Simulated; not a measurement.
# PbO (model structure): what the settings do to the optical spectrum

Aim: to see which settings the spectrum of PbO (model structure) depends on, and what each costs. The cell was made here by substitution or stacking, whether or not such a phase is known.

Main program and level: unnamed code; DFT, PBE, plane-wave PAW, default files, scalar-relativistic, independent-particle optical response without local fields.

## Step 1: The structure

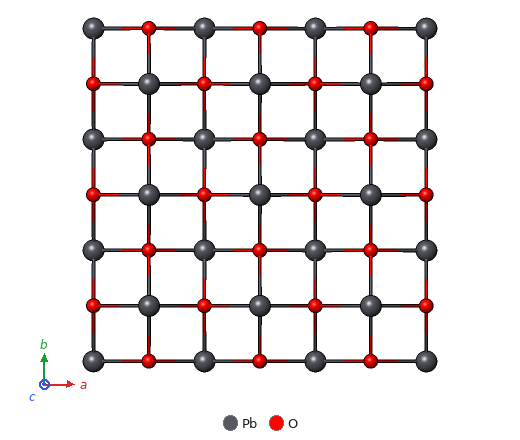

The cell as given, from above (lead dark grey, oxygen red). 3×3×1 cells are drawn. Some periodic images of atoms are drawn too.

The cell holds 4 atoms: 2 Pb and 2 O. Cell: a = 3.990 Å, b = 3.990 Å, c = 28.598 Å, α = 90.0°, β = 90.0°, γ = 90.0°. All Sn replaced by Pb in a single layer of SnO. Vacuum lies along c. The height across the vacuum is the one that the program set for its solve, not the one typed.

## Step 2: Relaxation

The structure was built or cut out here, so it is relaxed before any spectrum is computed.

This step: DFT, PBE, plane-wave PAW, default files, scalar-relativistic, relaxation.

input.yaml reads:

```yaml
crystal:
  lattice:
    - [3.99017188, 0.0, 0.0]
    - [-0.00128858, 3.99017168, 0.0]
    - [0.0, 0.0, 18.32770384]
  atoms:
    - { symbol: Pb, position: [0.0, 0.0, 0.43454613] }
    - { symbol: Pb, position: [0.5, 0.5, 0.56545387] }
    - { symbol: O, position: [0.498491, 0.001509, 0.5] }
    - { symbol: O, position: [0.998491, 0.501509, 0.5] }
  periodic: [true, true, false]
kpoints:
  mp_grid: { grid: [7, 7, 1] }
scf:
  occupations: { method: fermi_dirac, width: 0.05 }
hamiltonian:
  xc: pbe
  pseudopotentials: { kind: paw }
output:
  forces: true
  stress: true
relax:
  f_tol: 0.02
  max_steps: 50
  cell: {}
```

Started as:

```sh
$ dft run input.yaml --threads 4 --pin off --max-ram 8192MiB --backend cpu --events-out ev --progress --plain --runs-dir out
```

Numbers of over 12 decimals in the logs are rounded to 6 here.

The log of the run:

```text
[...]
cell:  # Å, volume = 468.8630 Å³
    - [4.049035, 0.000659993, 0.0]
    - [-0.000647596, 4.049035, 0.0]
    - [0.0, 0.0, 28.598477]
  atoms:
    - { symbol: Pb, position: [-0.000748775, 0.000748775, 0.278648] }
    - { symbol: Pb, position: [0.499251, 0.500749, 0.362215] }
    - { symbol: O, position: [0.499240, 0.000760225, 0.320431] }
    - { symbol: O, position: [0.999240, 0.500760, 0.320431] }
[key lines of the parts left out:]
SCF converged after 6 iterations
Free energy (F): -24947.090668 eV
Fermi energy:    -3.238375 eV
P = ½ c Tr σ = 0.0101 N/m
```

Wall time 13 s (4 threads of Intel Xeon 6975P-C (Granite Rapids), shared host); peak memory 0.92 GiB; 47 s of CPU time.

With the open boundary the program solves in a cell lengthened to 28.6 Å along the normal; volumes below are of that cell.

Step by step:

```tsv
step	energy less that of the first step (eV)	largest force component (eV/Å)	volume (Å³)
1	0.0000	0.2839	455.33
2	-0.0067	0.2764	461.92
3	-0.0127	0.0323	466.06
4	-0.0125	0.0075	467.79
5*	-0.0174	0.0075	467.79
6	-0.0171	0.0002	468.86
7*	-0.0175	0.0002	468.86
```

Relaxation steps marked * repeat the geometry before them on a plane-wave basis chosen anew for their cell, so energy and pressure can jump there.

Forces are held to the 4 operations that the run works with; a distortion that breaks them can't arise in this run.

```tsv
cell as run	before	after	change
a (Å)	3.990	4.049	+1.5 %
b (Å)	3.990	4.049	+1.5 %
γ (°)	90.02	90.00	-0.0 %
```

Final coordinates:

```cif
data_structure
_symmetry_space_group_name_H-M 'P 1'
_symmetry_Int_Tables_number 1
_cell_length_a 4.0490
_cell_length_b 4.0490
_cell_length_c 28.5985
_cell_angle_alpha 90.000
_cell_angle_beta 90.000
_cell_angle_gamma 90.000
_cell_volume 468.86
loop_
_atom_site_label
_atom_site_type_symbol
_atom_site_fract_x
_atom_site_fract_y
_atom_site_fract_z
_atom_site_occupancy
Pb1 Pb 0.99925 0.00075 0.27865 1
Pb2 Pb 0.49925 0.50075 0.36221 1
O3 O 0.49924 0.00076 0.32043 1
O4 O 0.99924 0.50076 0.32043 1
```

The relaxation ends with a largest force component of 1.9e-4 eV/Å.

## Step 3: Spectrum

The spectrum is a sum over vertical transitions between filled and empty bands at the fixed density, so many empty bands are needed.

This step: DFT, PBE, plane-wave PAW, default files, scalar-relativistic, independent-particle optical response without local fields.

input.yaml reads:

```yaml
crystal:
  lattice:
    - [4.049035144, 0.0006599935, 0.0]
    - [-0.0006475958, 4.049035146, 0.0]
    - [0.0, 0.0, 17.39]
  atoms:
    - { symbol: Pb, position: [-0.0007487753, 0.0007487753, 0.4312860252] }
    - { symbol: Pb, position: [0.4992512247, 0.5007487753, 0.5687139748] }
    - { symbol: O, position: [0.4992397753, 0.0007602247, 0.5] }
    - { symbol: O, position: [0.9992397753, 0.5007602247, 0.5] }
kpoints:
  mp_grid: { grid: [7, 7, 1] }
scf:
  occupations: { method: fixed }
hamiltonian:
  xc: pbe
  pseudopotentials: { kind: paw }
output:
  optics:
    e_range: [0, 15]
    de: 0.05
    sigma: 0.1
    nscf_kmesh: { grid: [12, 12, 1] }
    bands: { spectra_wanted_up_to: 15 }
```

The log of the run:

```text
[...]
Crystal: 4 atoms, lattice volume = 285.104 Å³
Basis set: ecut = 420 eV, 5587 PW (Γ)
Bands: 24, of which v1, the nominal top of the filled ones, is band 20 counted from 1 (19 counted from 0)
[...]
k-points: 10 of 49
[...]
SCF 1 converged in 9 iterations: F = -24947.090651 eV  dr2 = 9.84e-12
[...]
SCF converged after 9 iterations
Free energy (F): -24947.090651 eV
[...]
Fermi energy:    -1.007063 eV
[...]
(head of the table of spectra)
# eps_inf(xx yy zz) = 2.538385 2.538385 2.229659
# eps_inf_bands = all
# eps_inf_summed_bands(xx yy zz) = 2.478910 2.478910 2.166709
# eps_inf_completed(xx yy zz) = 2.538385 2.538385 2.229659
# k_sum = mesh_cells
# eps2_relative_error = 0.0012
# eps_inf_relative_error = 0.0042
# f_sum_n_eff(xx yy zz) = 21.584615 21.584615 21.115296 of n_electrons = 40.000000
# f_sum_n_eff_momentum_only(xx yy zz) = 15.645562 15.645562 15.417640
# n_bands = 81
# n_bands_set_by = photon_energy
# valid_up_to_ev = 20.920736
# evaluated_top_ev = 41.700000
# all_electron_strengths = true
# band_completion = completed
# lanczos_steps = 8
# wanted_up_to_ev = 15.000000
# change_inside_cells = 0.0008 (estimated)
```

Wall time 14 s (4 threads); peak memory 1.5 GiB.

Numbers from this step:

```
static polarisability along x                         : 2.129 Å
onset (0.5 % absorbance, or the direct gap if higher) : 3.428 eV
strongest absorbance peak                             : 4.456 eV
peak absorbance                                       : 14.96 %
least direct gap on the mesh                          : 2.501 eV
bands summed                                          : 81
spectra valid up to                                   : 20.92 eV
program's estimate of the k-sum error in Im epsilon   : 0.12 %
electrons in the f-sum                                : 21.58
```

The absorbance of the free sheet, E ∥ x or y has structure finer than the step of the table below, so its rows give means over 1 eV, whole bins alone (the curve runs from 0 to 15 eV). Peaks (eV: height): 4.2: 14.1, 4.5: 14.9, 5.0: 8.78, 5.6: 10.7, 6.3: 12.4, 7.1: 10.5, 8.3: 7.42.

Table of absorbance of the free sheet, E ∥ x or y by photon energy; means over each step:

```tsv
photon energy (eV)	absorbance of the free sheet, E ∥ x or y (%)
2	0
3	0.114
4	10.2
5	7.70
6	10.3
7	9.57
8	5.79
9	3.96
10	5.49
11	4.79
12	3.52
13	3.55
14	4.09
```

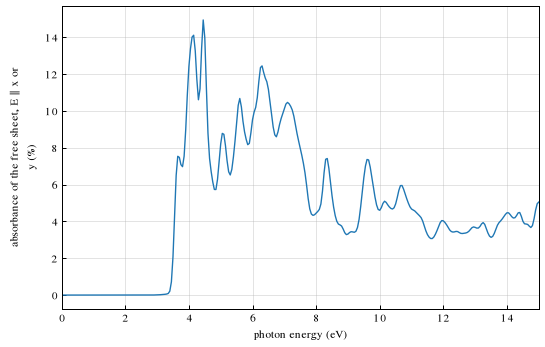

Absorbance of the free sheet, E ∥ x or y, plotted against photon energy.

## Step 4: Line width, 0.3 eV

The broadening is typed; it stands in for lifetimes and for the finite mesh, and it sets peak heights.

input.yaml, as its differences from that of step 3:

```diff
@@ -21,3 +21,3 @@
     de: 0.05
-    sigma: 0.1
+    sigma: 0.3
     nscf_kmesh: { grid: [12, 12, 1] }
```

The log of the run:

```text
[...]
Crystal: 4 atoms, lattice volume = 285.104 Å³
Basis set: ecut = 420 eV, 5587 PW (Γ)
Bands: 24, of which v1, the nominal top of the filled ones, is band 20 counted from 1 (19 counted from 0)
[...]
k-points: 10 of 49
[...]
SCF 1 converged in 9 iterations: F = -24947.090651 eV  dr2 = 9.84e-12
[...]
SCF converged after 9 iterations
Free energy (F): -24947.090651 eV
[...]
Fermi energy:    -1.007063 eV
[...]
(head of the table of spectra)
# eps_inf(xx yy zz) = 2.540859 2.540859 2.231414
# eps_inf_bands = all
# eps_inf_summed_bands(xx yy zz) = 2.484144 2.484144 2.171614
# eps_inf_completed(xx yy zz) = 2.540859 2.540859 2.231414
# k_sum = mesh_cells
# eps2_relative_error = 0.0077
# eps_inf_relative_error = 0.0042
# f_sum_n_eff(xx yy zz) = 22.350171 22.350171 21.870268 of n_electrons = 40.000000
# f_sum_n_eff_momentum_only(xx yy zz) = 16.020558 16.020558 15.807736
# n_bands = 85
# n_bands_set_by = photon_energy
# valid_up_to_ev = 21.541544
# evaluated_top_ev = 43.600000
# all_electron_strengths = true
# band_completion = completed
# lanczos_steps = 8
# wanted_up_to_ev = 15.000000
# change_inside_cells = 0.0009 (estimated)
```

Elapsed: 13 s, on 4 threads; peak memory 1.4 GiB.

Numbers from this step:

| Property | Result |
| --- | --- |
| static polarisability along x | 2.132 Å |
| onset (0.5 % absorbance, or the direct gap if higher) | 3.214 eV |
| strongest absorbance peak | 4.259 eV |
| peak absorbance | 12.25 % |
| bands summed | 85 |
| spectra valid up to | 21.54 eV |
| program's estimate of the k-sum error in Im epsilon | 0.77 % |
| electrons in the f-sum | 22.35 |

The absorbance of the free sheet has structure finer than the step of the table below, so its rows give means over 1 eV, whole bins alone (the curve runs from 0 to 15 eV). Peaks (eV: height): base run 4.2: 14.1, 4.5: 14.9, 5.0: 8.78, 5.6: 10.7, 6.3: 12.4, 7.1: 10.5, 8.3: 7.42; line width, 0.3 eV 4.2: 12.2, 6.3: 11.1, 9.7: 6.05.

The runs together. Absorbance of the free sheet against photon energy; means over each step:

```tsv
photon energy (eV)	base run (%)	line width, 0.3 eV (%)
2	0	3.8e-5
3	0.114	0.527
4	10.2	9.51
5	7.70	8.25
6	10.3	9.98
7	9.57	9.59
8	5.79	5.83
9	3.96	4.31
10	5.49	5.38
11	4.79	4.70
12	3.52	3.57
13	3.55	3.55
14	4.09	4.05
```

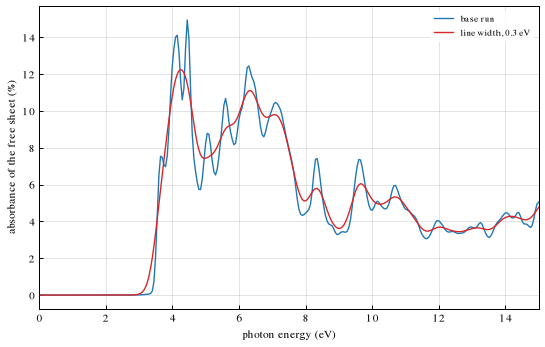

Absorbance of the free sheet against photon energy.

The static polarisability stays at 2.13 Å, the least direct gap stays at 2.50 eV, the onset goes from 3.43 to 3.21 eV and the strongest peak goes from 4.46 to 4.26 eV, at about the same cost.

## Step 5: Functional r2SCAN

r2SCAN is a meta-GGA; through the kinetic-energy density it tends to open gaps somewhat over a GGA.

This step: DFT, r2SCAN, plane-wave PAW, default files, scalar-relativistic, independent-particle optical response without local fields.

input.yaml, as its differences from that of step 4:

```diff
@@ -15,3 +15,3 @@
 hamiltonian:
-  xc: pbe
+  xc: r2scan
   pseudopotentials: { kind: paw }
@@ -21,3 +21,3 @@
     de: 0.05
-    sigma: 0.3
+    sigma: 0.1
     nscf_kmesh: { grid: [12, 12, 1] }
```

The log of the run:

```text
[...]
Crystal: 4 atoms, lattice volume = 285.104 Å³
Basis set: ecut = 500 eV, 7311 PW (Γ), exchange–correlation on 120×120×512 points (64 copies of the dense FFT grid, shifted against one another)
Bands: 24, of which v1, the nominal top of the filled ones, is band 20 counted from 1 (19 counted from 0)
[...]
k-points: 10 of 49
[...]
SCF 1 converged in 10 iterations: F = -24978.500739 eV  dr2 = 9.52e-13
[...]
SCF converged after 10 iterations
Free energy (F): -24978.500739 eV
[...]
Fermi energy:    -1.258659 eV
[...]
(head of the table of spectra)
# eps_inf(xx yy zz) = 2.343287 2.343287 2.073287
# eps_inf_bands = all
# eps_inf_summed_bands(xx yy zz) = 2.283742 2.283742 2.010107
# eps_inf_completed(xx yy zz) = 2.343287 2.343287 2.073287
# k_sum = mesh_cells
# eps2_relative_error = 0.0014
# eps_inf_relative_error = 0.0041
# f_sum_n_eff(xx yy zz) = 21.933229 21.933229 21.388211 of n_electrons = 40.000000
# f_sum_n_eff_momentum_only(xx yy zz) = 14.604339 14.604339 14.333595
# n_bands = 79
# n_bands_set_by = photon_energy
# valid_up_to_ev = 21.434501
# evaluated_top_ev = 43.200000
# all_electron_strengths = true
# band_completion = completed
# lanczos_steps = 9
# wanted_up_to_ev = 15.000000
# change_inside_cells = 0.0008 (estimated)
```

The job ended after 30 s (4 threads; peak memory 2.1 GiB; 1.9 min of CPU time).

This step gave:

| Property | Result |
| --- | --- |
| static polarisability along x | 1.859 Å |
| onset (0.5 % absorbance, or the direct gap if higher) | 3.914 eV |
| strongest absorbance peak | 4.920 eV |
| peak absorbance | 15.86 % |
| least direct gap on the mesh | 2.965 eV |
| bands summed | 79 |
| spectra valid up to | 21.43 eV |
| program's estimate of the k-sum error in Im epsilon | 0.14 % |
| electrons in the f-sum | 21.93 |

The absorbance of the free sheet has structure finer than the step of the table below, so its rows give means over 0.5 eV, whole bins alone (the curve runs from 0 to 15 eV). Peaks (eV: height): base run 4.15: 14.1, 4.45: 14.9, 5.05: 8.78, 5.60: 10.7, 6.30: 12.4, 7.10: 10.5, 8.35: 7.42; functional r2SCAN 4.55: 14.7, 4.90: 15.7, 6.05: 11.4, 6.85: 13.1, 7.65: 11.0, 9.00: 6.54, 10.05: 8.30.

The runs together. Table of absorbance of the free sheet by photon energy; means over each step:

```tsv
photon energy (eV)	base run (%)	functional r2SCAN (%)
2.5	9.9e-5	0
3.0	0.0138	7.7e-5
3.5	3.26	0.0106
4.0	11.1	3.39
4.5	10.7	12.2
5.0	7.26	10.7
5.5	8.70	6.65
6.0	9.63	8.99
6.5	10.8	8.78
7.0	9.85	11.6
7.5	7.91	10.1
8.0	4.79	9.13
8.5	5.54	4.78
9.0	3.46	5.29
9.5	5.82	3.40
10.0	5.08	6.52
10.5	5.21	5.26
11.0	4.82	4.72
11.5	3.50	4.75
12.0	3.76	3.74
12.5	3.40	3.68
13.0	3.66	3.54
13.5	3.50	3.15
14.0	4.26	3.53
14.5	4.08	3.72
```

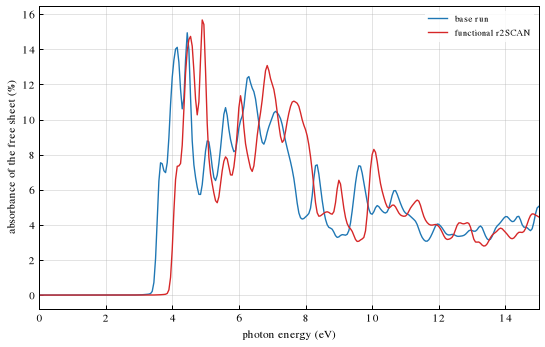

Absorbance of the free sheet, plotted against photon energy.

The static polarisability goes from 2.13 to 1.86 Å, the least direct gap goes from 2.50 to 2.97 eV, the onset goes from 3.43 to 3.91 eV and the strongest peak goes from 4.46 to 4.92 eV, at 2.2 times the base run's time.

## Step 6: The ladder

Times are for 4 threads of Intel Xeon 6975P-C (Granite Rapids), shared host. Results by setting:

```tsv
no.	run	static polarisability along x (Å)	onset (0.5 % absorbance, or the direct gap if higher) (eV)	least direct gap on the mesh (eV)	strongest absorbance peak (eV)	time	memory (GiB)
1	spectrum	2.129	3.428	2.501	4.456	14 s	1.5
2	line width, 0.3 eV	2.132	3.214	2.501	4.259	13 s	1.4
3	functional r2SCAN	1.859	3.914	2.965	4.920	30 s	2.1
```

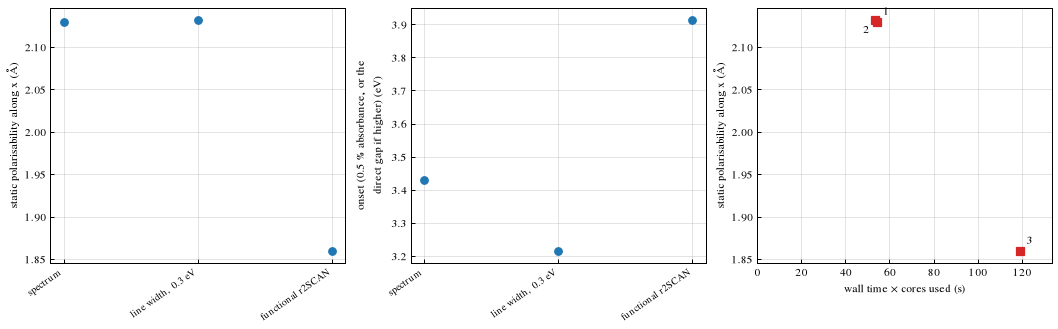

The series as plots; the last panel sets the first result against cost, with the runs numbered as in the table.

## Step 7: Results

```
static polarisability along x                         : 2.13 Å
onset (0.5 % absorbance, or the direct gap if higher) : 3.43 eV
strongest absorbance peak                             : 4.46 eV
peak absorbance                                       : 15.0 %
```

What this shows: The static polarisability moves most in “functional r2SCAN” (-13 %). It changes by under 1 % in “line width, 0.3 eV”. The absorbance passes 0.5 % only at 3.43 eV, 0.93 eV above the least direct gap: the lowest transitions are weak or forbidden for this polarisation, or few states take part. Across the runs of step 6 the static polarisability along x runs from 1.86 Å (functional r2SCAN) to 2.13 Å (line width, 0.3 eV), while the wall time spans a factor of 2.2. Excitons and phonon-assisted transitions are missing, and so are local fields; PBE gaps are as a rule too small, which pulls the onset down and the polarisability up, while the missing spin-orbit coupling works the other way with such heavy atoms. In the base run ε includes the program's bounded estimate of what the bands above those summed add. Spin-orbit coupling is left out although heavy atoms are present. In the base run the cell is 17.4 Å high, and the in-plane polarisability is (ε − 1) times that height over 4π; a run in another cell uses its own height.

[Logs are printed without paths, hosts, clocks, repeated set-up lines and the standing remarks that a program may print on its own settings, such as how far it seeks lower states.]

[Hosts, paths, dates, database ids (printed as entryN), source tags and the programs' standing remarks are cut or masked in the printed files.]
